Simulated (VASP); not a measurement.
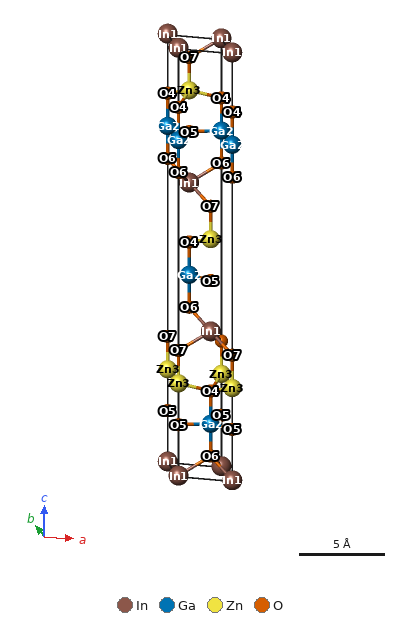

The input geometry (ball-and-stick view of the cell 3 times as large as that of the calculation, set on its symmetry axes, seen slightly off an axis; atoms are numbered from 1 in the order of the input). An atom can appear more than once, as a periodic image.

**Run report: ZnInGaO4, dielectric calculation (part 1 of 2)**

System: ZnInGaO4 (R3m, 7 atoms in the cell).
Method: Kohn-Sham DFT of a periodic cell, PBE, VASP PAW PBE potentials, recommended, no spin polarisation (VASP 6.6.1).

The structure derives from a Materials Project entry. It belongs to a series of runs on one base structure; here: grid = ENCUT=250 k=3x3x3 EDIFF=1e-08 PREC=Accurate LREAL=False SIGMA=0.01.

INCAR
```
  PREC = Accurate
  ENCUT = 250
  EDIFF = 1E-8
  ISMEAR = 0
  SIGMA = 0.01
  LREAL = False
  LASPH = True
  NELM = 100
  ALGO = Normal
  ISIF = 2
  LWAVE = False
  LCHARG = False
  GGA = PE
  LEPSILON = True
```

KPOINTS
```
regular mesh
0
Gamma
  3 3 3
```

POSCAR
```
ZnInGaO4
1.0
    1.6803268679      0.9701371695      8.7134054620
   -1.6803268679      0.9701371695      8.7134054620
    0.0000000000     -1.9402743390      8.7134054620
In Ga Zn O
1 1 1 4
Direct
    0.0027680000      0.0027680000      0.0027680000
    0.7870340000      0.7870340000      0.7870340000
    0.2183820000      0.2183820000      0.2183820000
    0.8635990000      0.8635990000      0.8635990000
    0.1217170000      0.1217170000      0.1217170000
    0.7113580000      0.7113580000      0.7113580000
    0.2951430000      0.2951430000      0.2951430000
```

Hardware: 1 thread of AMD EPYC (Zen 4), 64 GiB of memory available, shared host.

Command:
```bash
cat potpaw_PBE.64/In_d/POTCAR potpaw_PBE.64/Ga_d/POTCAR potpaw_PBE.64/Zn/POTCAR potpaw_PBE.64/O/POTCAR > POTCAR
mpirun -np 1 vasp_std > vasp.out
```

OSZICAR
```
N       E                     dE             d eps       ncg     rms          rms(c)
DAV:   1     0.507378279655E+03    0.50738E+03   -0.19691E+04   460   0.155E+03
DAV:   2     0.231216568996E+02   -0.48426E+03   -0.46584E+03   509   0.426E+02
DAV:   3    -0.399565170913E+02   -0.63078E+02   -0.62066E+02   489   0.157E+02
DAV:   4    -0.427772609513E+02   -0.28207E+01   -0.28030E+01   606   0.356E+01
DAV:   5    -0.428382930613E+02   -0.61032E-01   -0.60941E-01   534   0.453E+00    0.142E+01
DAV:   6    -0.392264637636E+02    0.36118E+01   -0.84597E+00   795   0.492E+01    0.895E+00
DAV:   7    -0.390851666262E+02    0.14130E+00   -0.19272E+00   507   0.764E+00    0.455E+00
DAV:   8    -0.389987363898E+02    0.86430E-01   -0.24417E-01   672   0.456E+00    0.130E+00
DAV:   9    -0.389865443987E+02    0.12192E-01   -0.50195E-02   747   0.489E+00    0.339E-01
DAV:  10    -0.389879607978E+02   -0.14164E-02   -0.11469E-02   494   0.811E-01    0.152E-01
[... 169 further cycles ...]
RMM:  16    -0.138199100421E+01    0.28869E-06    0.48702E-08   708   0.232E-04    0.572E-04
RMM:  17    -0.138199066215E+01    0.34206E-06    0.11343E-07   708   0.159E-04    0.230E-04
RMM:  18    -0.138199060230E+01    0.59857E-07    0.35240E-08   658   0.131E-04    0.417E-04
RMM:  19    -0.138199041964E+01    0.18266E-06   -0.13847E-07   493   0.724E-05    0.145E-04
RMM:  20    -0.138199024903E+01    0.17061E-06   -0.53019E-07   474   0.595E-05    0.393E-05
RMM:  21    -0.138199003263E+01    0.21640E-06   -0.25388E-07   392   0.492E-05    0.614E-05
RMM:  22    -0.138198998113E+01    0.51496E-07   -0.17229E-08   301   0.409E-05    0.436E-05
RMM:  23    -0.138198986919E+01    0.11194E-06   -0.74757E-09   342   0.444E-05    0.217E-05
RMM:  24    -0.138198985878E+01    0.10412E-07   -0.67551E-08   301   0.421E-05    0.225E-05
RMM:  25    -0.138198984036E+01    0.18423E-07   -0.50446E-08   284   0.410E-05    0.320E-06
```

Parts of OUTCAR
```
PREC = Accurate
   ENCUT = 250
   EDIFF = 1E-8
   ISMEAR = 0
   LREAL = False
   LASPH = True
   NELM = 100
   ISIF = 2
   GGA = PE
   LEPSILON = True

 Found      6 irreducible k-points:

 Following reciprocal coordinates:
            Coordinates               Weight
  0.000000  0.000000  0.000000      1.000000
  0.333333 -0.000000 -0.000000      6.000000
  0.333333  0.333333 -0.000000      6.000000
 -0.333333  0.333333  0.000000      6.000000
  0.333333  0.333333  0.333333      2.000000
 -0.333333  0.333333  0.333333      6.000000
   k-points           NKPTS =      6   k-points in BZ     NKDIM =      6   number of bands    NBANDS=     37
   number of dos      NEDOS =    301   number of ions     NIONS =      7
   total plane-waves  NPLWV = 110592
   dimension x,y,z NGX =    48 NGY =   48 NGZ =   48
   dimension x,y,z NGXF=    96 NGYF=   96 NGZF=   96
   ions per type =               1   1   1   4
   NGX,Y,Z   is equivalent  to a cutoff of   8.94,  8.94,  8.94 a.u.
   NGXF,Y,Z  is equivalent  to a cutoff of  17.88, 17.88, 17.88 a.u.
 SYSTEM =  unknown system
   PREC   = accura    normal or accurate (medium, high low for compatibility)
   ISTART =      0    job   : 0-new  1-cont  2-samecut
   ICHARG =      2    charge: 1-file 2-atom 10-const
   ISPIN  =      1    spin polarized calculation?
   LNONCOLLINEAR =      F non collinear calculations
   LSORBIT =      F    spin-orbit coupling
   LASPH  =      T    aspherical Exc in radial PAW
   ENCUT  =  250.0 eV  18.37 Ry    4.29 a.u.  11.51 11.51 11.51*2*pi/ulx,y,z
   NELM   =    100;   NELMIN=  2; NELMDL= -5     # of ELM steps
   EDIFF  = 0.1E-07   stopping-criterion for ELM
   LREAL  =      F    real-space projection
   EDIFFG = 0.1E-06   stopping-criterion for IOM
   NSW    =      0    number of steps for IOM
   IBRION =     -1    ionic relax: 0-MD 1-quasi-New 2-CG
   NFREE  =      0    steps in history (QN), initial steepest desc. (CG)
   ISIF   =      2    stress and relaxation
   ISYM   =      2    0-nonsym 1-usesym 2-fastsym
   POTIM  = 0.5000    time-step for ionic-motion
   TEBEG  =    0.0;   TEEND  =   0.0 temperature during run
   PSTRESS=    0.0 pullay stress
   NELECT =      62.0000    total number of electrons
   NUPDOWN=      -1.0000    fix difference up-down
   EMIN   =  10.00;   EMAX   =-10.00  energy-range for DOS
   EFERMI =   0.00;   METHOD = LEGACY
   ISMEAR =     0;   SIGMA  =   0.01  broadening in eV -4-tet -1-fermi 0-gaus
   EFERMI_NEDOS =   21; number of points for ismear=-14 and -15
   IALGO  =     38    algorithm
   IMIX   =      4    mixing-type and parameters
     AMIX     =   0.40;   BMIX     =  1.00
     AMIX_MAG =   1.60;   BMIX_MAG =  1.00
  volume/ion in A,a.u.               =      12.17        82.16
  Fermi-wavevector in a.u.,A,eV,Ry     =   1.472369  2.782374 29.495673  2.167871
  Thomas-Fermi vector in A             =   2.587392
   LORBIT       =      0    0 simple, 1 ext, 2 COOP (PROOUT), +10 PAW based schemes
   GGA     = PE    functional components
   LHFCALC =     F    Hartree Fock is set to
   AEXX    =    0.0000 exact exchange contribution
   IVDW    =     0    specifies the selected vdW correction
   LEPSILON=     T    determine dielectric tensor
   LRPA    =     F    only Hartree local field effects (RPA)
 non-spin polarized calculation
 Gauss-broadening in eV      SIGMA  =   0.01
  energy-cutoff  :      250.00
  volume of cell :       85.22
 maximum number of plane-waves:       781
 NGX is ok and might be reduce to    48
   NGX = 23   NGY = 23   NGZ = 23

--------------------------------------- Ionic step        1  -------------------------------------------

 number of electron      61.9999973 magnetization

 E-fermi :   3.5862     XC(G=0): -10.9940     alpha+bet :-11.3826

 val. band max:        3.4745839597   @ k =   0.3333   0.3333   0.3333
 cond. band min:       4.4422238711   @ k =   0.0000   0.0000   0.0000
 fundamental gap:      0.9676399113
 Fermi energy:         3.5861713668

 k-point     1 :       0.0000    0.0000    0.0000
  band No.  band energies     occupation
      1     -15.3005      2.00000
      2     -14.4217      2.00000
      3     -13.8638      2.00000
      4     -13.4916      2.00000
      5      -9.8053      2.00000
      6      -9.8053      2.00000
      7      -9.4120      2.00000
      8      -9.4120      2.00000
      9      -9.1515      2.00000
     10      -9.0737      2.00000
     11      -9.0737      2.00000
     12      -8.8721      2.00000
     13      -8.7540      2.00000
     14      -8.7540      2.00000
     15      -1.4649      2.00000
     16      -1.4099      2.00000
     17      -1.4099      2.00000
     18      -1.3446      2.00000
     19      -0.3989      2.00000
     20      -0.3989      2.00000
     21      -0.0641      2.00000
     22       1.0697      2.00000
     23       1.0697      2.00000
     24       1.3065      2.00000
     25       2.1138      2.00000
     26       2.1138      2.00000
     27       2.7388      2.00000
     28       2.7388      2.00000
     29       2.9515      2.00000
     30       3.4649      2.00000
     31       3.4649      2.00000
     32       4.4422      0.00000
     33       7.8083      0.00000
     34       8.3975      0.00000
     35       9.3143      0.00000
     36      13.6966      0.00000
     37      13.6966      0.00000

 k-point     2 :       0.3333   -0.0000   -0.0000
  band No.  band energies     occupation
      1     -14.8106      2.00000
      2     -14.0794      2.00000
      3     -13.7836      2.00000
      4     -13.6446      2.00000
      5      -9.6383      2.00000
      6      -9.5869      2.00000
      7      -9.4813      2.00000
      8      -9.4221      2.00000
      9      -9.1612      2.00000
     10      -8.9596      2.00000
     11      -8.9308      2.00000
     12      -8.7725      2.00000
     13      -8.6768      2.00000
     14      -8.2774      2.00000
     15      -2.6982      2.00000
     16      -1.5062      2.00000
     17      -1.2911      2.00000
     18      -1.1391      2.00000
     19      -0.7632      2.00000
     20      -0.6841      2.00000
     21      -0.4001      2.00000
     22       0.1124      2.00000
     23       0.2072      2.00000
     24       0.5895      2.00000
     25       0.8945      2.00000
     26       1.3035      2.00000
     27       1.9036      2.00000
     28       2.5628      2.00000
     29       2.6190      2.00000
     30       3.0138      2.00000
     31       3.1031      2.00000
     32       8.1267      0.00000
     33       8.7652      0.00000
     34       9.6366      0.00000
     35      11.3126      0.00000
     36      12.0892      0.00000
     37      12.4581      0.00000

 k-point     3 :       0.3333    0.3333   -0.0000
  band No.  band energies     occupation
      1     -14.8047      2.00000
      2     -14.0827      2.00000
      3     -13.8057      2.00000
      4     -13.6247      2.00000
      5      -9.6385      2.00000
      6      -9.5867      2.00000
      7      -9.4821      2.00000
      8      -9.4231      2.00000
      9      -9.1678      2.00000
     10      -8.9556      2.00000
     11      -8.9301      2.00000
     12      -8.7715      2.00000
     13      -8.6768      2.00000
     14      -8.2755      2.00000
     15      -2.6624      2.00000
     16      -1.5819      2.00000
     17      -1.2839      2.00000
     18      -1.1331      2.00000
     19      -0.8771      2.00000
     20      -0.5603      2.00000
     21      -0.3895      2.00000
     22       0.0119      2.00000
     23       0.1502      2.00000
     24       0.4933      2.00000
     25       1.1774      2.00000
     26       1.4129      2.00000
     27       1.8875      2.00000
     28       2.4886      2.00000
     29       2.6912      2.00000
     30       2.8511      2.00000
     31       3.1359      2.00000
     32       8.0922      0.00000
     33       8.6601      0.00000
     34       9.8275      0.00000
     35      11.4099      0.00000
     36      11.8554      0.00000
     37      12.6280      0.00000

 k-point     4 :      -0.3333    0.3333    0.0000
  band No.  band energies     occupation
      1     -14.5231      2.00000
      2     -14.0260      2.00000
      3     -13.7730      2.00000
      4     -13.5886      2.00000
      5      -9.5799      2.00000
      6      -9.4908      2.00000
      7      -9.4521      2.00000
      8      -9.4514      2.00000
      9      -9.0563      2.00000
     10      -8.8370      2.00000
     11      -8.8364      2.00000
     12      -8.7465      2.00000
     13      -8.3813      2.00000
     14      -8.3692      2.00000
     15      -2.8895      2.00000
     16      -1.8373      2.00000
     17      -1.5523      2.00000
     18      -1.0337      2.00000
     19      -0.7989      2.00000
     20      -0.6855      2.00000
     21      -0.5435      2.00000
     22      -0.3937      2.00000
     23      -0.1242      2.00000
     24       0.1522      2.00000
     25       0.6238      2.00000
     26       1.0295      2.00000
     27       1.2207      2.00000
     28       2.0293      2.00000
     29       2.2124      2.00000
     30       2.7979      2.00000
     31       3.1719      2.00000
     32       9.8512      0.00000
     33      10.9726      0.00000
     34      11.6206      0.00000
     35      11.9504      0.00000
     36      12.1810      0.00000
     37      12.6497      0.00000
```

The VASP run behind this (7 atoms in its input) took 9.4 min of wall time on one MPI rank of AMD EPYC 9R14 (Zen 4). The machine was shared with other jobs, which can slow a run.
